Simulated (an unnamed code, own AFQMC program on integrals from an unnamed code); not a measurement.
# BSiH (singlet): quantum Monte Carlo beside coupled cluster at distance Si1–B2 = 2.135 Å, 6-31G

Aim: compute BSiH (singlet) with auxiliary-field quantum Monte Carlo on the same integrals as coupled cluster, and set the energies side by side.

Method: 6-31G, frozen cores; program: unnamed code, Gaussian basis, and an in-house AFQMC program on its integrals; all values are calculated.

The runs, in order: Full CI; PBE (unrestricted); CCSD(T) on RHF; r2SCAN (unrestricted); PBE0 (unrestricted); B3LYP (unrestricted); wB97M-V (unrestricted); Full CI; B2PLYP (unrestricted); CCSDT(Q) on RHF; CCSDTQ on RHF; Phaseless AFQMC, CISD trial on RHF; Phaseless AFQMC, first-order trial on RHF; Free-projection AFQMC, CISD trial on RHF; UHF; CCSD(T) on UHF; CCSDT(Q) on UHF; CCSDTQ on UHF; Phaseless AFQMC, CISD trial on UHF; Free-projection AFQMC, CISD trial on UHF.

9 further runs of the same task are left out: 9 that didn't finish.

### Step 1. The system

The geometry derives from a PBE0/def2-TZVP stationary point (not a proven minimum). One bond is set to the value named and the two fragments are kept rigid.

3 atoms, charge 0, spin multiplicity 1.

Atoms are counted from 1 here; the program's logs count them from 0.

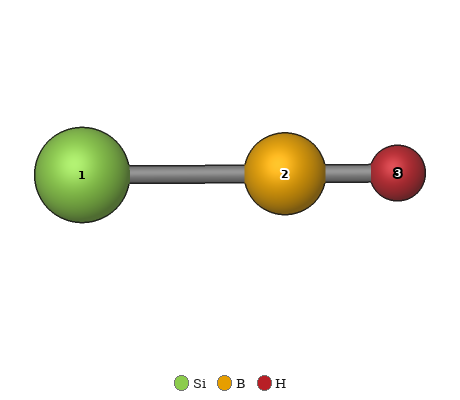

The structure; silicon green, boron amber, hydrogen red; atoms are numbered from 1 in the order of the file.

### Step 2. Full CI

The input, in.yaml:

```yaml
crystal:
  periodic: [false, false, false]
  atoms:
    - {symbol: Si, position_ang: [0.000000, 0.000000, 1.818655]}
    - {symbol: B, position_ang: [0.000000, 0.000000, -0.316345]}
    - {symbol: H, position_ang: [0.000000, 0.000000, -1.502311]}
basis:
  gaussian: {orbitals: 6-31G}
correlation: {method: fci, electrons: outside_noble_gas}
```

Started as:

```sh
$ dft run in.yaml --threads 1 --pin off --events-out ev --progress --plain --max-ram 16896MiB --backend cuda --devices 0, --max-vram 18GiB
```

Output (excerpt; [...] marks lines left out):

```text
Functional definition: HF
  name "HF"
  cite "Fock, Z. Phys. 61, 126 (1930) doi:10.1007/BF01340294"
  parent pbe
[...]
492 factors; integrals over basis functions are off by at most 1.7e-7 eV
[...]
mean field -8543.94652198 eV, -313.9842433879 hartree, gradient 4.2e-6 eV, S^2 0.000000; 2 other end points of the search recorded, 0 dependent functions left out; unrestricted orbitals would lower it
6 core orbitals not correlated: weight in the atoms' cores, before any rotation towards them, 1.000 or more for the frozen orbitals, at most 0.000 for the correlated occupied ones
reference -8543.94652198 eV, -313.9842433879 hartree; 4, 4 occupied and 14, 14 virtual orbitals, 492 factors
state -8547.47781549 eV, -314.1140160307 hartree
Total energy: -8547.47781549 eV, -314.1140160307 hartree
```

Wall time 13 s (1 × NVIDIA H100 80GB HBM3 with 1 thread of AMD EPYC 7R13 (Zen 3), shared host); peak host memory 1.5 GiB.

From the report: 2,341,648 determinants, symmetry A1.

### Step 3. PBE (unrestricted)

in.yaml: that of step 2 with these lines changed.

```diff
@@ -8,2 +8,4 @@
   gaussian: {orbitals: 6-31G}
-correlation: {method: fci, electrons: outside_noble_gas}
+magnetization: {spin_polarized: true, initial_magnetization: 0}
+hamiltonian: {xc: {name: PBE}}
+output: {orbitals: {seedname: orbitals}}
```

Started as:

```sh
$ dft run in.yaml --threads 1 --pin off --events-out ev --progress --plain --max-ram 5632MiB --backend cpu
```

Output (excerpt; [...] marks lines left out):

```text
Functional definition: PBE
  name "PBE"
  cite "Perdew, Burke & Ernzerhof, Phys. Rev. Lett. 77, 3865 (1996) doi:10.1103/PhysRevLett.77.3865"
  parent pbe
[...]
298 factors; integrals over basis functions are off by at most 2.6e-4 eV
[...]
mean field -8559.60236811 eV, -314.5595851210 hartree, gradient 3.1e-5 eV, S^2 1.000000; 10 other end points of the search recorded, 0 dependent functions left out
reference -8559.60239179 eV, -314.5595859915 hartree; 10, 10 occupied and 14, 14 virtual orbitals, 298 factors
Total energy: -8559.60239179 eV, -314.5595859915 hartree
```

It took 1.4 s on 1 thread of AMD EPYC 7R13 (Zen 3), shared host; peak memory 1.5 GiB.

From the report: ⟨S²⟩ of the determinant 1.000 (pure singlet: 0.00). The determinant is far from a pure spin state, so its energy mixes those of several spin states (harmless only where they are near-degenerate, as at dissociation).

### Step 4. CCSD(T) on RHF

in.yaml: that of step 3 with these lines changed.

```diff
@@ -8,4 +8,3 @@
   gaussian: {orbitals: 6-31G}
-magnetization: {spin_polarized: true, initial_magnetization: 0}
-hamiltonian: {xc: {name: PBE}}
-output: {orbitals: {seedname: orbitals}}
+magnetization: {spin_polarized: false}
+correlation: {method: ccsd_t, electrons: outside_noble_gas, hamiltonian_folder: ham}
```

Started as:

```sh
$ dft run in.yaml --threads 1 --pin off --events-out ev --progress --plain --max-ram 16896MiB --backend cuda --devices 0, --max-vram 18GiB
```

Output (excerpt; [...] marks lines left out):

```text
Functional definition: HF
  name "HF"
  cite "Fock, Z. Phys. 61, 126 (1930) doi:10.1007/BF01340294"
  parent pbe
[...]
298 factors; integrals over basis functions are off by at most 2.6e-4 eV
[...]
mean field -8543.94652164 eV, -313.9842433753 hartree, gradient 3.5e-6 eV, S^2 0.000000; 2 other end points of the search recorded, 0 dependent functions left out; unrestricted orbitals would lower it
[...]
reference -8543.94652164 eV, -313.9842433753 hartree; 4, 4 occupied and 14, 14 virtual orbitals, 298 factors
second order -2.49999476 eV of doubles, -0.00000000 eV of singles
cycle   1  -2.94739291 eV  change   -4.5e-1 eV  update   9.7e-2
[...]
cycle  14  -3.30492995 eV  change    4.9e-7 eV  update   3.5e-6
perturbative correction -0.11881514 eV, -0.0043663757 hartree
Total energy: -8547.37026673 eV, -314.1100636867 hartree
```

It took 3.1 s on 1 × NVIDIA H100 80GB HBM3 with 1 thread of AMD EPYC 7R13 (Zen 3), shared host; peak host memory 1.5 GiB.

From the report: correlation -3.4237 eV; T1 0.032; largest double amplitude 0.24.

This run also writes the integrals to the folder ham.

### Step 5. r2SCAN (unrestricted)

in.yaml: that of step 4 with these lines changed.

```diff
@@ -8,3 +8,3 @@
   gaussian: {orbitals: 6-31G}
-magnetization: {spin_polarized: false}
-correlation: {method: ccsd_t, electrons: outside_noble_gas, hamiltonian_folder: ham}
+magnetization: {spin_polarized: true, initial_magnetization: 0}
+hamiltonian: {xc: {name: r2SCAN}}
```

Started as:

```sh
$ dft run in.yaml --threads 1 --pin off --events-out ev --progress --plain --max-ram 5632MiB --backend cpu
```

Output (excerpt; [...] marks lines left out):

```text
Functional definition: r2SCAN
  name "r2SCAN"
  cite "Furness, Kaplan, Ning, Perdew & Sun, J. Phys. Chem. Lett. 11, 8208 (2020) doi:10.1021/acs.jpclett.0c02405"
  cite "Furness, Kaplan, Ning, Perdew & Sun, J. Phys. Chem. Lett. 11, 9248 (2020) doi:10.1021/acs.jpclett.0c03077"
  parent r2scan
[...]
298 factors; integrals over basis functions are off by at most 2.6e-4 eV
[...]
mean field -8563.48480989 eV, -314.7022622251 hartree, gradient 7.6e-5 eV, S^2 1.000001; 8 other end points of the search recorded, 0 dependent functions left out
reference -8563.48481868 eV, -314.7022625479 hartree; 10, 10 occupied and 14, 14 virtual orbitals, 298 factors
Total energy: -8563.48481868 eV, -314.7022625479 hartree
```

Wall time 3.5 s (1 thread of AMD EPYC 7R13 (Zen 3), shared host); peak memory 1.5 GiB.

From the report: ⟨S²⟩ of the determinant 1.000 (pure singlet: 0.00). The determinant is far from a pure spin state, so its energy mixes those of several spin states (harmless only where they are near-degenerate, as at dissociation).

### Step 6. PBE0 (unrestricted)

in.yaml: that of step 5 with these lines changed.

```diff
@@ -9,2 +9,3 @@
 magnetization: {spin_polarized: true, initial_magnetization: 0}
-hamiltonian: {xc: {name: r2SCAN}}
+hamiltonian: {xc: {name: PBE0}}
+output: {orbitals: {seedname: orbitals}}
```

The command is unchanged.

Output (excerpt; [...] marks lines left out):

```text
Functional definition: PBE0
  name "PBE0"
  cite "Adamo & Barone, J. Chem. Phys. 110, 6158 (1999) doi:10.1063/1.478522"
  cite "Perdew, Burke & Ernzerhof, Phys. Rev. Lett. 77, 3865 (1996) doi:10.1103/PhysRevLett.77.3865"
  parent pbe
[...]
298 factors; integrals over basis functions are off by at most 2.6e-4 eV
[...]
mean field -8560.31841656 eV, -314.5858994162 hartree, gradient 5.3e-5 eV, S^2 1.000000; 6 other end points of the search recorded, 0 dependent functions left out
reference -8560.31843427 eV, -314.5859000671 hartree; 10, 10 occupied and 14, 14 virtual orbitals, 298 factors
Total energy: -8560.31843427 eV, -314.5859000671 hartree
```

It took 1.8 s on 1 thread of AMD EPYC 7R13 (Zen 3), shared host; peak memory 1.5 GiB.

From the report: ⟨S²⟩ of the determinant 1.000 (pure singlet: 0.00). The determinant is far from a pure spin state, so its energy mixes those of several spin states (harmless only where they are near-degenerate, as at dissociation).

### Step 7. B3LYP (unrestricted)

in.yaml: that of step 6 with these lines changed.

```diff
@@ -9,3 +9,2 @@
 magnetization: {spin_polarized: true, initial_magnetization: 0}
-hamiltonian: {xc: {name: PBE0}}
-output: {orbitals: {seedname: orbitals}}
+hamiltonian: {xc: {name: B3LYP}}
```

The command is unchanged.

Output (excerpt; [...] marks lines left out):

```text
Functional definition: B3LYP
  name "B3LYP"
  cite "Stephens, Devlin, Chabalowski & Frisch, J. Phys. Chem. 98, 11623 (1994) doi:10.1021/j100096a001"
  cite "Becke, Phys. Rev. A 38, 3098 (1988) doi:10.1103/PhysRevA.38.3098"
  cite "Lee, Yang & Parr, Phys. Rev. B 37, 785 (1988) doi:10.1103/PhysRevB.37.785"
  cite "Vosko, Wilk & Nusair, Can. J. Phys. 58, 1200 (1980) doi:10.1139/p80-159"
[...]
298 factors; integrals over basis functions are off by at most 2.6e-4 eV
[...]
mean field -8565.41385254 eV, -314.7731532350 hartree, gradient 2.0e-5 eV, S^2 1.000000; 6 other end points of the search recorded, 0 dependent functions left out
reference -8565.41401912 eV, -314.7731593564 hartree; 10, 10 occupied and 14, 14 virtual orbitals, 298 factors
Total energy: -8565.41401912 eV, -314.7731593564 hartree
```

Run time: 1.6 s. Hardware: 1 thread of AMD EPYC 7R13 (Zen 3), shared host; peak memory 1.5 GiB.

From the report: ⟨S²⟩ of the determinant 1.000 (pure singlet: 0.00). The determinant is far from a pure spin state, so its energy mixes those of several spin states (harmless only where they are near-degenerate, as at dissociation).

### Step 8. wB97M-V (unrestricted)

in.yaml: that of step 7 with these lines changed.

```diff
@@ -9,2 +9,3 @@
 magnetization: {spin_polarized: true, initial_magnetization: 0}
-hamiltonian: {xc: {name: B3LYP}}
+hamiltonian: {xc: {name: wB97M-V}}
+output: {orbitals: {seedname: orbitals}}
```

Launched as before.

Output (excerpt; [...] marks lines left out):

```text
Functional definition: wB97M-V
  name "wB97M-V"
  cite "Mardirossian & Head-Gordon, J. Chem. Phys. 144, 214110 (2016) doi:10.1063/1.4952647"
  cite "Becke, J. Chem. Phys. 107, 8554 (1997) doi:10.1063/1.475007"
  cite "Vydrov & Van Voorhis, J. Chem. Phys. 133, 244103 (2010) doi:10.1063/1.3521275"
  # Of w^i u^j: cxij and so on, Table III.
[...]
  gx(w, u) = 1 - cx + cx01*u + cx10*w
[...]
298 factors; integrals over basis functions are off by at most 2.6e-4 eV
116 factors; integrals over basis functions are off by at most 8.3e-6 eV
[...]
mean field -8563.58911663 eV, -314.7060954268 hartree, gradient 1.0e-5 eV, S^2 1.000000; 6 other end points of the search recorded, 0 dependent functions left out
reference -8563.58914550 eV, -314.7060964880 hartree; 10, 10 occupied and 14, 14 virtual orbitals, 298 factors
Total energy: -8563.58914550 eV, -314.7060964880 hartree
```

Run time: 6 s. Hardware: 1 thread of AMD EPYC 7R13 (Zen 3), shared host; peak memory 1.5 GiB.

From the report: ⟨S²⟩ of the determinant 1.000 (pure singlet: 0.00). The determinant is far from a pure spin state, so its energy mixes those of several spin states (harmless only where they are near-degenerate, as at dissociation).

### Step 9. Full CI

The input, in.yaml:

```yaml
hamiltonian:
  integrals:
    folder: ../ham
correlation: {method: fci}
```

Started as:

```sh
$ dft run in.yaml --threads 1 --pin off --events-out ev --progress --plain --max-ram 16896MiB --backend cuda --devices 0, --max-vram 18GiB
```

Output:

```text
Functional definition: HF
  name "HF"
  cite "Fock, Z. Phys. 61, 126 (1930) doi:10.1007/BF01340294"
  parent pbe
  exchange = exact_x
  correlation = 0
reference -8543.94652164 eV, -313.9842433753 hartree; 4, 4 occupied and 14, 14 virtual orbitals, 298 factors
state -8547.47780550 eV, -314.1140156635 hartree
Total energy: -8547.47780550 eV, -314.1140156635 hartree
```

Run time: 12 s. Hardware: 1 × NVIDIA H100 80GB HBM3 with 1 thread of AMD EPYC 7R13 (Zen 3), shared host; peak host memory 1.5 GiB.

From the report: 2,341,648 determinants.

### Step 10. B2PLYP (unrestricted)

The input, in.yaml:

```yaml
crystal:
  periodic: [false, false, false]
  atoms:
    - {symbol: Si, position_ang: [0.000000, 0.000000, 1.818655]}
    - {symbol: B, position_ang: [0.000000, 0.000000, -0.316345]}
    - {symbol: H, position_ang: [0.000000, 0.000000, -1.502311]}
basis:
  gaussian: {orbitals: 6-31G}
magnetization: {spin_polarized: true, initial_magnetization: 0}
hamiltonian: {xc: {name: B2PLYP}}
correlation: {electrons: outside_noble_gas}
```

Started as:

```sh
$ dft run in.yaml --threads 1 --pin off --events-out ev --progress --plain --max-ram 5632MiB --backend cpu
```

Output (excerpt; [...] marks lines left out):

```text
Functional definition: B2PLYP
  name "B2PLYP"
  cite "Grimme, J. Chem. Phys. 124, 034108 (2006) doi:10.1063/1.2148954"
  cite "Becke, Phys. Rev. A 38, 3098 (1988) doi:10.1103/PhysRevA.38.3098"
  cite "Lee, Yang & Parr, Phys. Rev. B 37, 785 (1988) doi:10.1103/PhysRevB.37.785"
[...]
298 factors; integrals over basis functions are off by at most 2.6e-4 eV
[...]
mean field -8558.99590081 eV, -314.5372978590 hartree, gradient 1.9e-6 eV, S^2 1.000000; 10 other end points of the search recorded, 0 dependent functions left out
6 core orbitals not correlated: weight in the atoms' cores, before any rotation towards them, 1.000 or more for the frozen orbitals, at most 0.000 for the correlated occupied ones
reference -8558.99600753 eV, -314.5373017808 hartree; 4, 4 occupied and 14, 14 virtual orbitals, 298 factors
second order -3.14309750 eV of doubles, -0.00000000 eV of singles
Total energy: -8559.84464385 eV, -314.5684885905 hartree
```

Wall time 1.7 s (1 thread of AMD EPYC 7R13 (Zen 3), shared host); peak memory 1.5 GiB.

From the report: ⟨S²⟩ of the determinant 1.000 (pure singlet: 0.00). The determinant is far from a pure spin state, so its energy mixes those of several spin states (harmless only where they are near-degenerate, as at dissociation).

### Step 11. CCSDT(Q) on RHF

in.yaml: that of step 10 with these lines changed.

```diff
@@ -8,4 +8,3 @@
   gaussian: {orbitals: 6-31G}
-magnetization: {spin_polarized: true, initial_magnetization: 0}
-hamiltonian: {xc: {name: B2PLYP}}
-correlation: {electrons: outside_noble_gas}
+magnetization: {spin_polarized: false}
+correlation: {method: ccsdt_q, electrons: outside_noble_gas}
```

Started as:

```sh
$ dft run in.yaml --threads 1 --pin off --events-out ev --progress --plain --max-ram 16896MiB --backend cuda --devices 0, --max-vram 18GiB
```

Output (excerpt; [...] marks lines left out):

```text
Functional definition: HF
  name "HF"
  cite "Fock, Z. Phys. 61, 126 (1930) doi:10.1007/BF01340294"
  parent pbe
[...]
492 factors; integrals over basis functions are off by at most 1.7e-7 eV
[...]
mean field -8543.94652198 eV, -313.9842433879 hartree, gradient 4.2e-6 eV, S^2 0.000000; 2 other end points of the search recorded, 0 dependent functions left out; unrestricted orbitals would lower it
[...]
reference -8543.94652198 eV, -313.9842433879 hartree; 4, 4 occupied and 14, 14 virtual orbitals, 492 factors
second order -2.50002868 eV of doubles, -0.00000000 eV of singles
cycle   1  -2.94740103 eV  change   -4.5e-1 eV  update   1.0e-1
[...]
cycle  25  -3.46835221 eV  change    2.6e-7 eV  update   1.5e-7
perturbative correction -0.03868635 eV, -0.0014216971 hartree
Total energy: -8547.45356054 eV, -314.1131246779 hartree
```

Wall time 3.9 s (1 × NVIDIA H100 80GB HBM3 with 1 thread of AMD EPYC 7R13 (Zen 3), shared host); peak host memory 1.5 GiB.

From the report: correlation -3.5070 eV; T1 0.028; largest double amplitude 0.49.

### Step 12. CCSDTQ on RHF

in.yaml: that of step 11 with these lines changed.

```diff
@@ -9,2 +9,2 @@
 magnetization: {spin_polarized: false}
-correlation: {method: ccsdt_q, electrons: outside_noble_gas}
+correlation: {method: ccsdtq, electrons: outside_noble_gas}
```

Launched as before.

Output (excerpt; [...] marks lines left out):

```text
Functional definition: HF
  name "HF"
  cite "Fock, Z. Phys. 61, 126 (1930) doi:10.1007/BF01340294"
  parent pbe
[...]
492 factors; integrals over basis functions are off by at most 1.7e-7 eV
[...]
mean field -8543.94652198 eV, -313.9842433879 hartree, gradient 4.2e-6 eV, S^2 0.000000; 2 other end points of the search recorded, 0 dependent functions left out; unrestricted orbitals would lower it
6 core orbitals not correlated: weight in the atoms' cores, before any rotation towards them, 1.000 or more for the frozen orbitals, at most 0.000 for the correlated occupied ones
reference -8543.94652198 eV, -313.9842433879 hartree; 4, 4 occupied and 14, 14 virtual orbitals, 492 factors
second order -2.50002868 eV of doubles, -0.00000000 eV of singles
cycle   1  -2.94740088 eV  change   -4.5e-1 eV  update   1.0e-1
[...]
cycle  33  -3.52767427 eV  change   -9.1e-7 eV  update   2.5e-7
WARN: these amplitudes may be one of several solutions (largest doubles amplitude 0.93, level shift 0.00 eV)
Total energy: -8547.47419625 eV, -314.1138830262 hartree
```

Run time: 5.5 s. Hardware: 1 × NVIDIA H100 80GB HBM3 with 1 thread of AMD EPYC 7R13 (Zen 3), shared host; peak host memory 1.5 GiB.

From the report: correlation -3.5277 eV; T1 0.027; largest double amplitude 0.93. The report flags that the cluster equations may have other roots.

### Step 13. Phaseless AFQMC, CISD trial on RHF

It reads the integrals that the CCSD(T) run on this determinant wrote.

Started as:

```sh
$ afqmc ham --method phaseless --trial cisd --walkers 4000 --populations 20 --least-time 60 --time-step 0.005 --steps-per-block 50 --equilibration-blocks 28 --max-blocks 4000 --target-error 0.00017 --factor-cut 1e-05 --seed 6408 --release-times 0.24,0.51,0.99,1.62,2.4 --release-step 0.03 --release-every 3 --taylor-order 6
```

Output:

```text
orbitals 18  electrons 4 4  factors 105 of 298
reference energy -313.98424338 Eh
CCSD correlation -0.12145370 Eh in 14 cycles, weight of the determinant in the CISD state 0.8500
energy of the start -314.105705 Eh
 block  time / (1/Eh)  mean weight  energy / Eh
     1     0.250  1.0000  -314.104551
     2     0.500  0.9998  -314.104677
     3     0.750  0.9999  -314.105293
     4     1.000  0.9998  -314.105927
     5     1.250  0.9999  -314.106566
     6     1.500  1.0001  -314.107085
     7     1.750  0.9999  -314.107914
     8     2.000  0.9999  -314.108728
     9     2.250  1.0001  -314.109028
    10     2.500  1.0000  -314.109140
    11     2.750  0.9999  -314.109662
    12     3.000  0.9998  -314.110109
    13     3.250  1.0001  -314.110172
    14     3.500  1.0001  -314.110065
    15     3.750  1.0000  -314.109862
    16     4.000  1.0000  -314.109999
    17     4.250  1.0000  -314.110003
    18     4.500  1.0001  -314.110044
    19     4.750  1.0000  -314.110394
    20     5.000  1.0001  -314.110129
    21     5.250  1.0001  -314.110912
    22     5.500  0.9999  -314.110267
    23     5.750  0.9999  -314.110511
    24     6.000  1.0000  -314.110115
    25     6.250  1.0000  -314.110425
    26     6.500  1.0000  -314.110425
    27     6.750  0.9999  -314.110381
    28     7.000  1.0000  -314.110006
    29     7.250  1.0000  -314.109977
    30     7.500  1.0000  -314.110576
    31     7.750  0.9998  -314.110299
    32     8.000  1.0002  -314.110708
    33     8.250  1.0000  -314.111065
    34     8.500  0.9999  -314.111385
    35     8.750  1.0000  -314.111557
    36     9.000  1.0001  -314.110299
    37     9.250  0.9999  -314.110190
    38     9.500  1.0002  -314.110267
    39     9.750  1.0000  -314.110336
    40    10.000  0.9996  -314.111272
    41    10.250  1.0000  -314.111028
    42    10.500  0.9999  -314.110274
    43    10.750  1.0000  -314.110140
    44    11.000  1.0001  -314.110829
    45    11.250  1.0001  -314.110471
    46    11.500  1.0001  -314.110849
    47    11.750  1.0002  -314.110956
    48    12.000  1.0001  -314.110224
    49    12.250  0.9999  -314.110321
    50    12.500  0.9998  -314.110527
    51    12.750  0.9997  -314.110709
    52    13.000  1.0000  -314.110291
    53    13.250  1.0001  -314.110396
    54    13.500  1.0002  -314.110448
    55    13.750  1.0001  -314.110784
    56    14.000  1.0000  -314.110704
    57    14.250  0.9998  -314.110510
    58    14.500  1.0000  -314.110899
    59    14.750  1.0001  -314.110858
    60    15.000  1.0001  -314.110701
    61    15.250  0.9999  -314.110463
    62    15.500  1.0001  -314.110261
    63    15.750  1.0000  -314.110296
    64    16.000  1.0000  -314.110440
    65    16.250  1.0000  -314.110542
    66    16.500  1.0001  -314.110843
    67    16.750  1.0001  -314.110007
    68    17.000  0.9999  -314.111465
    69    17.250  1.0000  -314.111142
    70    17.500  0.9999  -314.110647
    71    17.750  1.0000  -314.110445
    72    18.000  0.9999  -314.110992
    73    18.250  0.9998  -314.110800
    74    18.500  1.0001  -314.110107
    75    18.750  0.9998  -314.110201
    76    19.000  0.9999  -314.109787
    77    19.250  1.0001  -314.110052
    78    19.500  1.0001  -314.110176
error from the spread of 20 populations
released: time / (1/Eh)  energy / Eh  error  mean overlap
  0.24  -314.110639  0.000143  1.0000
  0.51  -314.110769  0.000101  1.0030
  0.99  -314.111149  0.000121  1.0003
  1.62  -314.111218  0.000109  1.0018
  2.40  -314.111385  0.000122  1.0022
energy -314.110570 +/- 0.000147 Eh
```

Energy -8547.3841 ± 0.0040 eV. Caveats: constraint bias not in the error.

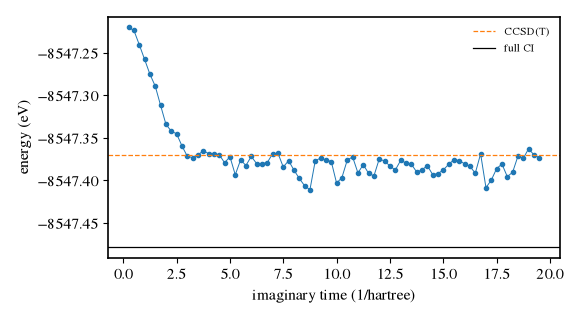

Block energies along the walk.

[end of part 1 of 3]
